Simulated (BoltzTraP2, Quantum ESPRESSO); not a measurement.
# LiF (Griceite): band edges, effective masses and transport

Wanted: the gap, valleys, effective masses and constant-relaxation-time transport of LiF (Griceite).

Program: Quantum ESPRESSO 7.5. Level of theory: DFT LDA, scalar-relativistic, plane waves, PseudoDojo norm-conserving pseudopotentials. Results are calculated unless marked as measured.

**1. The starting structure**

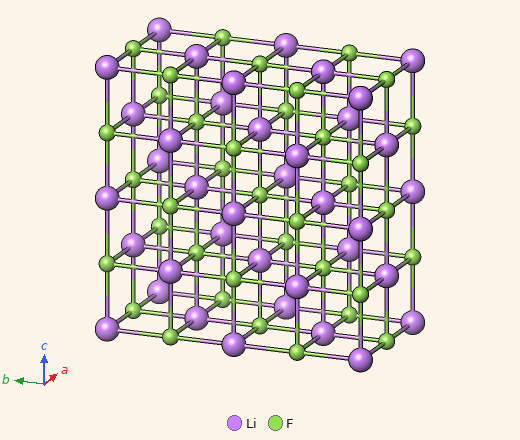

Start, viewed from a free direction; lithium purple, fluorine green. 1×2×2 cells are drawn. This picture shows the conventional cell, with its axes. Some periodic images of atoms are drawn too.

**2. A first look on a coarse mesh**

A cheap first run: it tells metal from semiconductor and sets the mesh and the occupations of what follows.

Contents of probe.in:

```
&control
   calculation = 'scf'
   prefix = 'x'
   outdir = './tmp'
   pseudo_dir = './pseudo'
   tprnfor = .true.
   tstress = .true.
   verbosity = 'high'
/
&system
   ibrav = 0
   nat = 2
   ntyp = 2
   ecutwfc = 84.0
   occupations = 'smearing'
   smearing = 'gaussian'
   degauss = 0.01
/
&electrons
   conv_thr = 1.0d-07
   mixing_beta = 0.7
   electron_maxstep = 100
/
ATOMIC_SPECIES
 Li      6.9400  Li.upf
 F      18.9984  F.upf
CELL_PARAMETERS angstrom
     0.000000000    2.014000000    2.014000000
     2.014000000    0.000000000    2.014000000
     2.014000000    2.014000000    0.000000000
ATOMIC_POSITIONS crystal
 Li     0.000000000   0.000000000   0.000000000
 F      0.500000000   0.500000000   0.500000000
K_POINTS automatic
 8 8 8 0 0 0
```

The run is started by

```bash
$ OMP_NUM_THREADS=1 mpirun -n 8 pw.x -nk 8 -in probe.in > probe.out
```

What it wrote:

```text
Program PWSCF v.7.5

     This program is part of the open-source Quantum ESPRESSO suite
     for quantum simulation of materials; please cite
         "P. Giannozzi et al., J. Phys.:Condens. Matter 21 395502 (2009);
         "P. Giannozzi et al., J. Phys.:Condens. Matter 29 465901 (2017);
         "P. Giannozzi et al., J. Chem. Phys. 152 154105 (2020);
     in publications or presentations arising from this work. More details at

     Message from routine setup:
     using ibrav=0 with symmetry is DISCOURAGED, use correct ibrav instead

     G-vector sticks info
     --------------------
     sticks:   dense  smooth     PW     G-vecs:    dense   smooth      PW
     Sum         673     673    211                11575    11575    1989

     Using Slab Decomposition

     bravais-lattice index     =            0
     lattice parameter (alat)  =       5.3824  a.u.
     unit-cell volume          =     110.2567 (a.u.)^3
     number of atoms/cell      =            2
     number of atomic types    =            2
     number of electrons       =        10.00
     number of Kohn-Sham states=            9
     kinetic-energy cutoff     =      84.0000  Ry
     charge density cutoff     =     336.0000  Ry
     scf convergence threshold =      1.0E-07
     mixing beta               =       0.7000
     number of iterations used =            8  plain     mixing
     Exchange-correlation= SLA  PW   NOGX NOGC
                           (   1   4   0   0   0   0   0)

     celldm(1)=   5.382367  celldm(2)=   0.000000  celldm(3)=   0.000000
     celldm(4)=   0.000000  celldm(5)=   0.000000  celldm(6)=   0.000000

     crystal axes: (cart. coord. in units of alat)
               a(1) = (   0.000000   0.707107   0.707107 )
               a(2) = (   0.707107   0.000000   0.707107 )
               a(3) = (   0.707107   0.707107   0.000000 )

     reciprocal axes: (cart. coord. in units 2 pi/alat)
               b(1) = ( -0.707107  0.707107  0.707107 )
               b(2) = (  0.707107 -0.707107  0.707107 )
               b(3) = (  0.707107  0.707107 -0.707107 )

     PseudoPot. # 1 for Li read from file:
     ./pseudo/Li.upf
     Pseudo is Norm-conserving, Zval =  3.0
     Using radial grid of 1944 points,  4 beta functions with:
                l(1) =   0
                l(2) =   0
                l(3) =   1
                l(4) =   1

     PseudoPot. # 2 for F  read from file:
     ./pseudo/F.upf
     Pseudo is Norm-conserving + core correction, Zval =  7.0
     Using radial grid of  824 points,  5 beta functions with:
                l(1) =   0
                l(2) =   0
                l(3) =   1
                l(4) =   1
                l(5) =   2

     atomic species   valence    mass     pseudopotential
     Li                3.00     6.94000     Li( 1.00)
     F                 7.00    18.99840     F ( 1.00)

     48 Sym. Ops., with inversion, found

                                    s                        frac. trans.

      isym =  1     identity

 cryst.   s( 1) = (     1          0          0      )
                  (     0          1          0      )
                  (     0          0          1      )

 cart.    s( 1) = (  1.0000000 -0.0000000  0.0000000 )
                  ( -0.0000000  1.0000000  0.0000000 )
                  ( -0.0000000  0.0000000  1.0000000 )

      isym =  2     180 deg rotation - cart. axis [0,0,1]

 cryst.   s( 2) = (     0          1         -1      )
                  (     1          0         -1      )
                  (     0          0         -1      )

 cart.    s( 2) = ( -1.0000000  0.0000000  0.0000000 )
                  (  0.0000000 -1.0000000  0.0000000 )
                  (  0.0000000 -0.0000000  1.0000000 )

      isym =  3     180 deg rotation - cart. axis [0,1,0]

 cryst.   s( 3) = (     0         -1          1      )
                  (     0         -1          0      )
                  (     1         -1          0      )

 cart.    s( 3) = ( -1.0000000 -0.0000000 -0.0000000 )
                  (  0.0000000  1.0000000 -0.0000000 )
                  (  0.0000000  0.0000000 -1.0000000 )

      isym =  4     180 deg rotation - cart. axis [1,0,0]

 cryst.   s( 4) = (    -1          0          0      )
                  (    -1          0          1      )
                  (    -1          1          0      )

 cart.    s( 4) = (  1.0000000  0.0000000 -0.0000000 )
                  ( -0.0000000 -1.0000000 -0.0000000 )
                  ( -0.0000000 -0.0000000 -1.0000000 )

      isym =  5     180 deg rotation - cart. axis [1,1,0]

 cryst.   s( 5) = (    -1          0          1      )
[...]
cart.    s( 5) = ( -0.0000000  1.0000000 -0.0000000 )
[...]
isym =  6     180 deg rotation - cart. axis [1,-1,0]

 cryst.   s( 6) = (     0         -1          0      )
[...]
cart.    s( 6) = (  0.0000000 -1.0000000 -0.0000000 )
[...]
isym =  7      90 deg rotation - cart. axis [0,0,-1]

 cryst.   s( 7) = (     0          1          0      )
[...]
cart.    s( 7) = (  0.0000000  1.0000000  0.0000000 )
[...]
isym =  8      90 deg rotation - cart. axis [0,0,1]

 cryst.   s( 8) = (     1          0         -1      )
[...]
cart.    s( 8) = ( -0.0000000 -1.0000000  0.0000000 )
[...]
isym =  9     180 deg rotation - cart. axis [1,0,1]

 cryst.   s( 9) = (    -1          1          0      )
[...]
cart.    s( 9) = (  0.0000000  0.0000000  1.0000000 )
[...]
isym = 10     180 deg rotation - cart. axis [-1,0,1]

 cryst.   s(10) = (     0          0         -1      )
[...]
cart.    s(10) = ( -0.0000000  0.0000000 -1.0000000 )
[...]
isym = 11      90 deg rotation - cart. axis [0,1,0]

 cryst.   s(11) = (     0          0          1      )
[...]
cart.    s(11) = ( -0.0000000 -0.0000000  1.0000000 )
[...]
isym = 12      90 deg rotation - cart. axis [0,-1,0]

 cryst.   s(12) = (     1         -1          0      )
[...]
cart.    s(12) = (  0.0000000 -0.0000000 -1.0000000 )
[...]
isym = 13     180 deg rotation - cart. axis [0,1,1]

 cryst.   s(13) = (     1          0          0      )
[...]
cart.    s(13) = ( -1.0000000  0.0000000 -0.0000000 )
[...]
isym = 14     180 deg rotation - cart. axis [0,1,-1]

 cryst.   s(14) = (    -1          0          0      )
[...]
19.8121

     occupation numbers
     1.0000   1.0000   1.0000   1.0000   1.0000   0.0000   0.0000   0.0000
     0.0000

          k =-0.2652-0.4419 0.4419 (  1440 PWs)   bands (ev):

[...]
occupation numbers
[...]
k =-0.1768-0.3536 0.3536 (  1434 PWs)   bands (ev):

[...]
occupation numbers
[...]
k =-0.0884-0.2652 0.2652 (  1427 PWs)   bands (ev):

[...]
occupation numbers
[...]
k = 0.0000-0.1768 0.1768 (  1432 PWs)   bands (ev):

[...]
occupation numbers
[...]
k = 0.3536 0.0000 0.0000 (  1427 PWs)   bands (ev):

[...]
occupation numbers
[...]
k = 0.4419 0.0884-0.0884 (  1427 PWs)   bands (ev):

[...]
occupation numbers
[...]
k =-0.1768-0.5303 0.5303 (  1439 PWs)   bands (ev):

[...]
occupation numbers
[...]
k =-0.0884-0.4419 0.4419 (  1438 PWs)   bands (ev):

[...]
occupation numbers
[...]
k = 0.0000-0.3536 0.3536 (  1428 PWs)   bands (ev):

[...]
k = 0.5303-0.0000 0.0000 (  1431 PWs)   bands (ev):

[...]
k =-0.0884-0.6187 0.6187 (  1436 PWs)   bands (ev):

[...]
k = 0.0000-0.5303 0.5303 (  1448 PWs)   bands (ev):

[...]
k =-0.7071 0.0000 0.0000 (  1428 PWs)   bands (ev):

[...]
k = 0.3536 0.1768 0.0000 (  1421 PWs)   bands (ev):

[...]
occupation numbers
[...]
k =-0.2652-0.4419 0.6187 (  1436 PWs)   bands (ev):

[...]
occupation numbers
[...]
k =-0.1768-0.3536 0.5303 (  1440 PWs)   bands (ev):

[...]
occupation numbers
[...]
k =-0.1768-0.5303 0.7071 (  1436 PWs)   bands (ev):

[...]
occupation numbers
[...]
k =-0.0884-0.4419 0.6187 (  1435 PWs)   bands (ev):

   -39.0949 -18.3428  -1.9219  -1.1659  -0.2382  14.2586  15.4283  18.3171
    19.5446

     occupation numbers
     1.0000   1.0000   1.0000   1.0000   1.0000   0.0000   0.0000   0.0000
     0.0000

          k = 0.0000-0.3536 0.5303 (  1437 PWs)   bands (ev):

   -39.0976 -18.3830  -1.5534  -1.4177  -0.0961  13.7433  15.3269  18.7778
    19.4312

     occupation numbers
     1.0000   1.0000   1.0000   1.0000   1.0000   0.0000   0.0000   0.0000
     0.0000

          k =-0.7071 0.1768-0.0000 (  1428 PWs)   bands (ev):

   -39.0926 -18.2931  -2.3239  -0.8679  -0.4138  14.9618  15.8324  17.6348
    19.8437

     occupation numbers
     1.0000   1.0000   1.0000   1.0000   1.0000   0.0000   0.0000   0.0000
     0.0000

          k =-0.7071 0.3536 0.0000 (  1448 PWs)   bands (ev):

   -39.0919 -18.3084  -1.6353  -1.6353  -0.3039  15.1703  15.1703  17.5560
    19.4547

     occupation numbers
     1.0000   1.0000   1.0000   1.0000   1.0000   0.0000   0.0000   0.0000
     0.0000

     the Fermi energy is     4.7653 ev

!    total energy              =     -63.66078922 Ry
     estimated scf accuracy    <          6.8E-09 Ry
     smearing contrib. (-TS)   =      -0.00000000 Ry
     internal energy E=F+TS    =     -63.66078922 Ry

     The total energy is F=E-TS. E is the sum of the following terms:
     one-electron contribution =     -25.03607515 Ry
     hartree contribution      =      16.43506677 Ry
     xc contribution           =     -14.11150418 Ry
     ewald contribution        =     -40.94827666 Ry

     convergence has been achieved in   7 iterations

     Forces acting on atoms (cartesian axes, Ry/au):

     atom    1 type  1   force =    -0.00000000   -0.00000000    0.00000000
     atom    2 type  2   force =     0.00000000    0.00000000   -0.00000000
     The non-local contrib.  to forces
     atom    1 type  1   force =    -0.00000000   -0.00000000    0.00000000
     atom    2 type  2   force =     0.00000000   -0.00000000    0.00000000
     The ionic contribution  to forces
     atom    1 type  1   force =     0.00000000    0.00000000    0.00000000
     atom    2 type  2   force =     0.00000000    0.00000000    0.00000000
     The local contribution  to forces
     atom    1 type  1   force =     0.00000000   -0.00000000   -0.00000000
     atom    2 type  2   force =    -0.00000000   -0.00000000   -0.00000000
     The core correction contribution to forces
     atom    1 type  1   force =     0.00000000    0.00000000    0.00000000
     atom    2 type  2   force =    -0.00000000   -0.00000000   -0.00000000
     The Hubbard contrib.    to forces
     atom    1 type  1   force =     0.00000000    0.00000000    0.00000000
     atom    2 type  2   force =     0.00000000    0.00000000    0.00000000
     The SCF correction term to forces
     atom    1 type  1   force =     0.00000000   -0.00000000    0.00000000
     atom    2 type  2   force =     0.00000000   -0.00000000   -0.00000000

     Total force =     0.000000     Total SCF correction =     0.000000

     Computing stress (Cartesian axis) and pressure

          total   stress  (Ry/bohr**3)                   (kbar)     P=      -67.01
  -0.00045555  -0.00000000  -0.00000000          -67.01       -0.00       -0.00
  -0.00000000  -0.00045555  -0.00000000           -0.00      -67.01       -0.00
  -0.00000000  -0.00000000  -0.00045555           -0.00       -0.00      -67.01

     kinetic stress (kbar)  37997.30     -0.00     -0.00
                               -0.00  37997.30     -0.00
                               -0.00     -0.00  37997.30

     local   stress (kbar)  -8971.74      0.00      0.00
                                0.00  -8971.74      0.00
                                0.00      0.00  -8971.74

     nonloc. stress (kbar) -12490.35     -0.00     -0.00
                               -0.00 -12490.35     -0.00
                               -0.00     -0.00 -12490.35

     hartree stress (kbar)   7309.25     -0.00      0.00
                               -0.00   7309.25     -0.00
                                0.00     -0.00   7309.25

     exc-cor stress (kbar)  -3339.10      0.00      0.00
                                0.00  -3339.10      0.00
                                0.00      0.00  -3339.10

     corecor stress (kbar)  -2361.23      0.00      0.00
                                0.00  -2361.23      0.00
                                0.00      0.00  -2361.23

     ewald   stress (kbar) -18211.14     -0.00      0.00
                               -0.00 -18211.14      0.00
                                0.00      0.00 -18211.14

     hubbard stress (kbar)      0.00      0.00      0.00
                                0.00      0.00      0.00
                                0.00      0.00      0.00

     DFT-D   stress (kbar)      0.00      0.00      0.00
[...]
XDM     stress (kbar)      0.00      0.00      0.00
[...]
dft-nl  stress (kbar)      0.00      0.00      0.00
                                0.00      0.00      0.00
                                0.00      0.00      0.00

     TS-vdW  stress (kbar)      0.00      0.00      0.00
                                0.00      0.00      0.00
                                0.00      0.00      0.00

     MDB     stress (kbar)      0.00      0.00      0.00
                                0.00      0.00      0.00
                                0.00      0.00      0.00

     3D-RISM stress (kbar)      0.00      0.00      0.00
                                0.00      0.00      0.00
                                0.00      0.00      0.00

     Writing all to output data dir ./tmp/x.save/ :
     XML data file, charge density, pseudopotentials, collected wavefunctions

   JOB DONE.
```

Wall time 1.1 s (8 MPI ranks of Arm Neoverse V2, shared host); peak memory 0.08 GiB; 8.1 s of CPU time.

Numbers from this step:

| Quantity | Value |
| --- | --- |
| free energy | -866.1492 eV |
| energy per atom | -433.0746 eV |
| volume per atom | 8.169 Å³ |
| pressure | -6.701 GPa |
| gap on the ground-state mesh | 8.864 eV |

The cell starts stretched (-6.7 GPa), and the mesh shows a gap of 8.86 eV.

(Continued in part 2 of 5.)

[Launcher and loader lines and one remark on files are left out of these logs.]

[Logs are printed without paths, hosts, clocks, repeated set-up lines and the standing remarks that a program may print on its own settings, such as how far it seeks lower states.]

[Hosts, paths, dates, database ids (printed as entryN), source tags and the programs' standing remarks are cut or masked in the printed files.]
